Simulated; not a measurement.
# BH2+ (singlet): inputs that go wrong

3 inputs are run for BH2+ (singlet) as typed; the log has to tell whether the result can be used and what must change.

Method: the settings change from run to run; program: unnamed code, Gaussian basis.

### Step 1. What is computed

The geometry is a PBE0/def2-TZVP stationary point (not a proven minimum).

3 atoms, charge 1, spin multiplicity 1.

Atoms are counted from 1 here; the program's logs count them from 0.

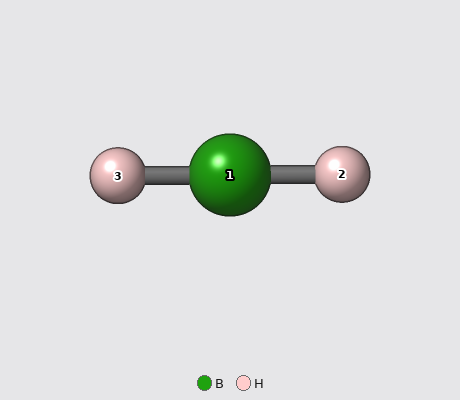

The geometry (boron green, hydrogen pink); atoms are numbered from 1 in the order of the file.

### Step 2. Input 1

File in.yaml:

```yaml
crystal:
  periodic: [false, false, false]
  atoms:
    - {symbol: B, position_ang: [0.000000, 0.000000, 0.000000]}
    - {symbol: H, position_ang: [0.000000, 0.000000, -1.179181]}
    - {symbol: H, position_ang: [0.000000, 0.000000, 1.179181]}
basis:
  gaussian: {orbitals: STO-3G, fitting: {mean_field: def2-universal-jkfit}}
total_charge: 1
correlation: {active_space: {window: {electrons: 2, orbitals: 2}, states: [{multiplicity: 2, weights: [-1, 1]}]}}
scf: {lower_state_search: light}
```

Started as:

```bash
$ dft run in.yaml --threads 1 --pin off --events-out ev --progress --plain --max-ram 2393MiB
```

Log:

```text
Error: set 0 asks for 2 states and needs as many positive weights; it has [-1.0, 1.0]
```

Wall time 0.06 s (1 thread of AMD EPYC 7R43, shared host).

Diagnosis: The run was refused. The states' weights or spin are impossible. Cure: give positive weights and a multiplicity that fits. The input holds other settings too (mean of several states).

### Step 3. Input 2

File in.yaml:

```yaml
crystal:
  periodic: [false, false, false]
  atoms:
    - {symbol: B, position_ang: [0.000000, 0.000000, 0.000000]}
    - {symbol: H, position_ang: [0.000000, 0.000000, -1.179181]}
    - {symbol: H, position_ang: [0.000000, 0.000000, 1.179181]}
basis:
  gaussian: {orbitals: cc-pVDZ}
total_charge: 1
magnetization: {spin_polarized: false}
correlation: {method: ccsd_t, frozen_orbitals: {B: 0}}
```

Same command.

Log:

```text
Functional definition: HF
  name "HF"
  cite "Fock, Z. Phys. 61, 126 (1930) doi:10.1007/BF01340294"
  parent pbe
  exchange = exact_x
  correlation = 0
Error: "frozen_orbitals" has no count for H
```

Run time: 0.09 s. Hardware: 1 thread of AMD EPYC 7R43, shared host.

What is wrong: The run was refused. The frozen-orbital counts are incomplete or too large. To mend it, leave frozen_orbitals out, or give each element a count that its core has.

### Step 4. Input 3

File in.yaml:

```yaml
crystal:
  periodic: [false, false, false]
  atoms:
    - {symbol: B, position_ang: [0.000000, 0.000000, 0.000000]}
    - {symbol: H, position_ang: [0.000000, 0.000000, -1.179181]}
    - {symbol: H, position_ang: [0.000000, 0.000000, 1.179181]}
basis:
  gaussian: {orbitals: def2-mTZVP}
total_charge: 1
magnetization: {spin_polarized: false}
correlation: {method: caspt2, electrons: outside_noble_gas}
scf: {lower_state_search: off}
```

Same command.

Log:

```text
Error: YAML parse error: error: line 11 column 23: unknown variant `caspt2`, expected one of mp2, rpa, ccsd, ccsd_t, bccd, bccd_t, ccsdt, ccsdt_q, ccsdt_q_b, ccsdtq, fci, sc_nevpt2, fic_nevpt4_sd, fic_mrcisd_q, fic_mrcisd_q_relaxed
  --> <input>:11:23
   |
 9 | total_charge: 1
10 | magnetization: {spin_polarized: false}
11 | correlation: {method: caspt2, electrons: outside_noble_gas}
   |                       ^ unknown variant `caspt2`, expected one of mp2, rpa, ccsd, ccsd_t, bccd, bccd_t, ccsdt, ccsdt_q, ccsdt_q_b, ccsdtq, fci, sc_nevpt2, fic_nevpt4_sd, fic_mrcisd_q, fic_mrcisd_q_relaxed
12 | scf: {lower_state_search: off}
   |
```

Wall time 0.06 s (1 thread of AMD EPYC 7R43, shared host).

**Diagnosis.** The run was refused. The method's name isn't one that the program knows. Fix: name one from the list in the message.

### Step 5. Summary

```
input                   level    ended                                                  cause    time
    1      CASSCF(2,2)/STO-3G  refused             the states' weights or spin are impossible  0.06 s
    2  CCSD(T) on RHF/cc-pVDZ  refused  the frozen-orbital counts are incomplete or too large  0.09 s
    3     'caspt2'/def2-mTZVP  refused     the method's name isn't one that the program knows  0.06 s
```

3 refused.
